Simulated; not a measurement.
MoTe2: GW calculation

MoTe2 (P-6m2, 3 atoms in the cell), computed with DFT, PBE, plane waves, PAW, no spin polarisation.

The structure derives from a Materials Project entry. Some settings of this run were made unusual or wrong on purpose. The geometry comes from this level: r2scan-rvv10. Figures and captions count atoms from 1; the log counts them from 0 in places.

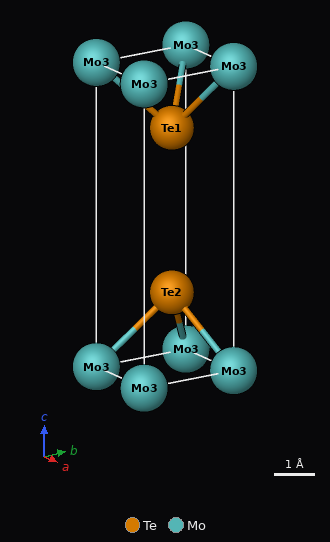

Figure 1. The input geometry (ball-and-stick view of the cell of the calculation, seen slightly off an axis; atoms are numbered from 1 in the order of the input). An atom can appear more than once, as a periodic image. Near neighbours in the periodic cell (some may lie outside the picture): Te has 3 Mo at 2.72 Å; Mo has 6 Te at 2.72 Å.

**The input**
```yaml
crystal:
  lattice:
    - [3.5371201374, 0.0, 0.0]
    - [-1.7685600687, 3.0632358953, 0.0]
    - [0.0, 0.0, 7.8268333715]
  atoms:
    - { symbol: Te, position: [0.3333333333, 0.6666666667, 0.7705163254] }
    - { symbol: Te, position: [0.3333333333, 0.6666666667, 0.2294836746] }
    - { symbol: Mo, position: [0.0, 0.0, 0.0] }
kpoints:
  mp_grid: { grid: [6, 6, 2] }
hamiltonian:
  xc: pbe
scf:
  occupations: { method: fixed }
gw:
  n_empty_bands: 8
  ecut_chi: 80
  qp_bands: [v1, c1]
  qp_kpoints: band_edges
  screening: { model: contour_deformation }
```

Hardware: 4 threads of Arm Neoverse V2, 24 GiB of memory available, shared host.

Launched with:
```bash
dft run input.yaml --threads 4 --pin off --max-ram 4608MiB --backend cpu --events-out ev --progress --plain --runs-dir out
```

**Output**
```
Engine: dft, aarch64-unknown-linux-gnu
Pseudopotentials: kind: paw
Pseudopotential: Te, paw, valence charge 16, recommended cutoff 420 eV (normal), Te.paw
Pseudopotential: Mo, paw, valence charge 14, recommended cutoff 420 eV (normal), Mo.paw
Functional definition: PBE
  parameter kappa = 0.804
  parameter beta = 0.06672455060314922
  exchange = pbe_x(kappa = kappa, mu = beta*pi^2/3)
  correlation = pbe_c(beta = beta)
Crystal: 3 atoms, lattice volume = 84.804 Å³
Basis set: ecut = 420 eV, 1641 PW (Γ)
Bands: 28, of which v1, the nominal top of the filled ones, is band 23 counted from 1 (22 counted from 0)
Symmetry: 12 space group operations
Space group: P-6m2 (ITA 187), of the structure as read, at distance tolerance 4.4e-5 Å
k-points: 14 of 72 (time reversal used)
Non-local potential: Te, projectors of the file, l = 0: 2, l = 1: 2, l = 2: 2, l = 3: 2
Non-local potential: Mo, projectors of the file, l = 0: 3, l = 1: 2, l = 2: 2, l = 3: 1
PAW form: soft (Blöchl's): semilocal exchange-correlation on the pseudo side does not see the compensation charge
PAW one-centre angular grid: Te, 590 points (default); XC on 64 Gauss nodes
PAW one-centre angular grid: Mo, 590 points (default); XC on 64 Gauss nodes
Initial density: superposition of atomic densities (neutral atoms: chi_scale 0, normalization atom), corrected by the library's trained network
Initial wavefunctions: pseudopotential atomic-orbital guess
Functional: x = pbe(κ = 0.804, μ = 0.2195149727645171), c = pbe(β = 0.06672455060314922)
SCF iter   1: F=—  HF=-18916.691641 eV  |F-HF|=—  |Δ(HF+E_count)|=         —  Δρ=4.32e-3  dr2=7.54e-3  ethr=1.77e-3  ⟨swp⟩=5.1  Hψ=1418  notcnv=0  defer=42
preconditioner: auto → Resta (q_TF=auto, 2.464 Å⁻¹)  ε∞=6.4  [insulator: Δε(μ)=1.060 eV  Ē_g=7.378 eV  n_scr=24 (ndim 8)  ℏωp=17.1 eV  f_vac=0.130  ε∞_Penn≈6.4]
SCF iter   2: F=—  HF=-18916.695564 eV  |F-HF|=—  |Δ(HF+E_count)|=   3.92e-3  Δρ=2.52e-3  dr2=2.92e-3  ethr=1.64e-5  ⟨swp⟩=2.0  Hψ=658  notcnv=0  defer=42
SCF iter   3: F=—  HF=-18916.697467 eV  |F-HF|=—  |Δ(HF+E_count)|=   1.90e-3  Δρ=5.49e-4  dr2=8.06e-4  ethr=6.36e-6  ⟨swp⟩=2.1  Hψ=534  notcnv=0  defer=42
SCF iter   4: F=—  HF=-18916.697387 eV  |F-HF|=—  |Δ(HF+E_count)|=   8.02e-5  Δρ=2.79e-4  dr2=9.86e-5  ethr=1.75e-6  ⟨swp⟩=2.0  Hψ=462  notcnv=0  defer=42
SCF iter   5: F=—  HF=-18916.697408 eV  |F-HF|=—  |Δ(HF+E_count)|=   2.16e-5  Δρ=9.28e-5  dr2=2.58e-5  ethr=2.14e-7  ⟨swp⟩=2.1  Hψ=471  notcnv=0  defer=22
SCF iter   6: F=—  HF=-18916.697418 eV  |F-HF|=—  |Δ(HF+E_count)|=   9.40e-6  Δρ=3.78e-5  dr2=4.36e-6  ethr=5.61e-8  ⟨swp⟩=2.0  Hψ=468  notcnv=0  defer=24
SCF iter   7: F=—  HF=-18916.697420 eV  |F-HF|=—  |Δ(HF+E_count)|=   2.72e-6  Δρ=1.26e-5  dr2=3.26e-7  ethr=9.49e-9  ⟨swp⟩=2.0  Hψ=473  notcnv=0  defer=25
SCF iter   8: F=-18916.697421 eV  HF=-18916.697421 eV  |F-HF|=1.89e-8  |Δ(HF+E_count)|=   6.41e-7  Δρ=2.58e-6  dr2=9.06e-9  ethr=2.17e-10  ⟨swp⟩=10.1  Hψ=1437  notcnv=0
SCF 1 converged in 8 iterations: F = -18916.697421 eV  dr2 = 9.06e-9
  greatest PAW one-centre occupation: 0.998 electrons in one spin orbital (limit 2), on the Mo atom at site 2 (counted from 0), in its partial waves of l = 0
```

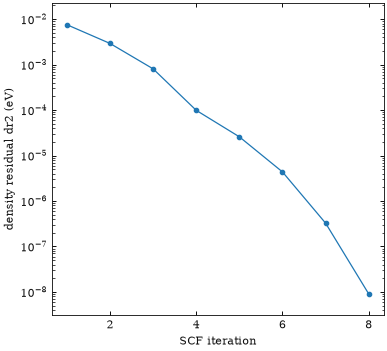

Figure 2. Convergence of the self-consistent field: density residual dr2 against the SCF iteration. The residual falls at every step.

```
NSCF: frozen V_eff on 14 k-points
G₀W₀ screening: q 1/14
G₀W₀ screening: q 2/14 (q-point 11)
G₀W₀ screening: q 3/14 (q-point 12)
G₀W₀ screening: q 4/14 (q-point 3)
G₀W₀ screening: q 5/14 (q-point 4)
G₀W₀ screening: q 6/14 (q-point 5)
G₀W₀ screening: q 7/14 (q-point 6)
G₀W₀ screening: q 8/14 (q-point 9)
G₀W₀ screening: q 9/14 (q-point 10)
G₀W₀ screening: q 10/14 (q-point 7)
G₀W₀ screening: q 11/14 (q-point 8)
G₀W₀ screening: q 12/14 (q-point 13)
G₀W₀ screening: q 13/14 (q-point 14)
G₀W₀ screening: q 14/14 (q-point 2)
G₀W₀ self-energy: k 1/12
G₀W₀ self-energy: k 2/12
G₀W₀ self-energy: k 3/12
G₀W₀ self-energy: k 4/12
G₀W₀ self-energy: k 5/12
G₀W₀ self-energy: k 6/12
G₀W₀ self-energy: k 7/12
G₀W₀ self-energy: k 8/12
G₀W₀ self-energy: k 9/12
G₀W₀ self-energy: k 10/12
G₀W₀ self-energy: k 11/12
G₀W₀ self-energy: k 12/12
SCF converged after 8 iterations
Free energy (F): -18916.697421 eV
Harris-Foulkes:  -18916.697421 eV  (|F-HF|=1.89e-8)
Internal energy: -18916.697421 eV  (E = F + TS)
E sigma→0 (E₀):  -18916.697421 eV
Fermi energy:    10.349240 eV
--- Per-component energies (eV) ---
  E_band       = -662.090526
  E_kinetic    = 804.156186
  E_local      = -4916.950685  (includes V_loc(G=0)·N_el)
  E_nonlocal   = -476.307521
  E_hartree    = 2635.132613
  E_xc         = -432.598651
  E_vxc        = -438.035920  (∫ρ·V_xc dr)
  E_paw        = -12526.971217  (= ΣΔE_a)
  E_vpaw       = -905.218780  (= ΣTr[D̂ρ^β])
  E_aug_tail   = -0.000305  (compensation charges beyond the density's cutoff)
  E_ewald      = -4003.157841
  E_smearing   = -0.000000  (= −TS)
  E_closure    = 0.000000  (closes the sum)
  Σ components = -18916.697421   (vs F -18916.697421, Δ=0.00e0)
--- Band table (eV; the first three rows and the last of 14) ---
  k-point 0: bands = ["-50.3401", "-26.1898", "-26.1898", "-26.1782", "-26.1782", "-26.1201", "-26.1201", "-26.1087", "-26.1087", "-26.0961", "-26.0860", "-24.4972", "-24.3578", "-24.3578", "-2.3378", "-1.2802", "5.0768", "8.6439", "8.6439", "9.3067", "9.4386", "9.4386", "9.5856", "13.4672", "13.4672", "13.6737", "13.6737", "15.4202"]
  k-point 1: bands = ["-50.3401", "-26.1898", "-26.1898", "-26.1782", "-26.1782", "-26.1200", "-26.1200", "-26.1088", "-26.1088", "-26.0953", "-26.0867", "-24.4972", "-24.3579", "-24.3579", "-2.2671", "-1.3986", "5.5631", "7.9753", "8.6497", "8.6497", "9.4304", "9.4304", "10.1866", "13.3892", "13.3892", "13.7627", "13.7627", "16.5398"]
  k-point 2: bands = ["-50.3379", "-26.1870", "-26.1841", "-26.1824", "-26.1733", "-26.1223", "-26.1211", "-26.1154", "-26.1092", "-26.0940", "-26.0832", "-24.4801", "-24.3916", "-24.3640", "-1.9649", "-1.0256", "5.4726", "7.8468", "8.2156", "8.9453", "8.9992", "9.5838", "9.9167", "12.1536", "12.7043", "12.9852", "13.7454", "15.9686"]
  k-point 13: bands = ["-50.3305", "-26.1935", "-26.1720", "-26.1669", "-26.1664", "-26.1398", "-26.1279", "-26.1143", "-26.1141", "-26.0887", "-26.0748", "-24.4687", "-24.4255", "-24.4215", "0.0124", "0.1699", "5.7712", "5.9837", "6.5462", "7.3066", "7.5828", "8.2978", "10.3492", "11.4234", "12.0252", "13.0720", "14.1258", "15.8659"]
--- G₀W₀: contour deformation, 6 samples at zero and on the imaginary axis and 1 off it, 72 q-points, 8 empty bands' worth ---
  eigenvalues of the whole cell's RPA ε∞ on this k-mesh (on a slab, of 1 + 4πα/V) = 5.3184, 17.2120, 17.2120; static W/v taken at q = 0 is 0.083528
  bands read: the sum over 31 bands ends inside a degenerate multiplet in 2 slots, whose members it reads at an even weight; the widest, k=0: bands 31 to 32 (counted from 1) at 1/2 each
  gw.qp_kpoints: band_edges: 12 of 14 stored k-points solved, in 1 pass; an edge of the gap read off the rows below is read off those points alone
    valence top: of the k-points left out ik 5 came nearest to being solved in a further pass, in band 23 (counted from 1, as in the quasiparticle table): it holds the edge there only if its correction is more favourable than any solved in that band by at least 0.703 eV; those differ by 0.424 eV
    conduction bottom: of the k-points left out ik 5 came nearest to being solved in a further pass, in band 24 (counted from 1, as in the quasiparticle table): it holds the edge there only if its correction is more favourable than any solved in that band by at least 0.590 eV; those differ by 0.222 eV
  `?` marks the rows in doubt; gw_qp.tsv's column doubts and the gw_qp event give each row's grounds
    ik  band        ε_KS         Σx   Σc(E_QP)       V_xc       Z   E_QP_lin       E_QP  E_QP is
     1    23     10.1866   -18.6491     1.8030   -18.0807  0.7104    11.4000    11.4212  root
     1    24     13.3892   -12.4985    -2.6490   -16.7416  0.7215    15.0373    14.9833  root
     2    23      9.9167   -16.3274     2.5031   -14.6798  0.7597    10.7569    10.7723  root
     2    24     12.1536   -12.2682    -2.6780   -16.3631  0.7284    13.6593    13.5705  root
     3    23      9.9694   -18.7105     1.9332   -18.0057  0.7084    11.1729    11.1978  root
     3    24     12.4207   -13.1945    -2.6711   -17.4421  0.7392    14.0921    13.9972  root
     4    23      9.6168   -18.0517     2.3874   -16.7540  0.7220    10.6795    10.7064  root
     4    24     11.6190   -13.2213    -2.8338   -17.4935  0.7136    13.1428    13.0574  root
     6    23      9.9811   -16.7583     2.3503   -15.4069  0.7520    10.9607    10.9800  root
     6    24     11.7386   -15.8919    -2.9550   -20.4479  0.6908    13.4566    13.3396  root ?
     7    23     10.0404   -16.9095     2.3442   -15.5858  0.7523    11.0413    11.0609  root
     7    24     11.7526   -15.8584    -2.9413   -20.4019  0.6913    13.4724    13.3548  root ?
     8    23      9.8265   -16.9260     2.5643   -15.2475  0.7534    10.6954    10.7124  root
     8    24     11.4439   -12.4833    -2.4400   -16.3214  0.7307    12.9032    12.8421  root
     9    23      9.7967   -19.1484     2.1253   -18.2566  0.7011    11.0006    11.0303  root
     9    24     11.8579   -13.3901    -2.6064   -17.4911  0.7198    13.4487    13.3526  root
    10    23      9.9711   -17.8354     1.8550   -17.1531  0.7112    11.1205    11.1439  root
    10    24     11.6513   -14.0590    -2.7439   -18.2895  0.7078    13.2293    13.1378  root
    11    23     10.0606   -18.1711     1.8434   -17.5370  0.7115    11.2469    11.2700  root
    11    24     11.8812   -15.3928    -3.0290   -19.9853  0.6904    13.5711    13.4446  root ?
    12    23     10.2770   -18.1150     1.4722   -17.8890  0.7055    11.5052    11.5232  root
    12    24     11.4059   -15.2920    -2.6742   -19.5842  0.6997    13.1158    13.0239  root
    13    23     10.3492   -18.4521     1.4667   -18.2647  0.7049    11.6113    11.6286  root
    13    24     11.4234   -15.2933    -2.6682   -19.5818  0.7001    13.1369    13.0436  root
```

**Outcome**

| quantity | value |
| --- | --- |
| outcome | converged |
| space group (tolerance 0.01 Å) | P-6m2 (187) |
| electrons treated | 46 |
| free energy | −18916.6974 eV |
| Fermi energy | 10.349 eV |
| gap on the k-point mesh | 1.06 eV |
| quasiparticle gap on the mesh | 1.21 eV |
| wall time | 7.1 s (CPU time 24 s) |
| peak memory | 0.34 GiB |

**Diagnosis**

Some settings of this run were drawn to be unusual or wrong. It converged; results that depend on the unusual settings are not reference values. The GW levels are not extrapolated in basis or mesh.
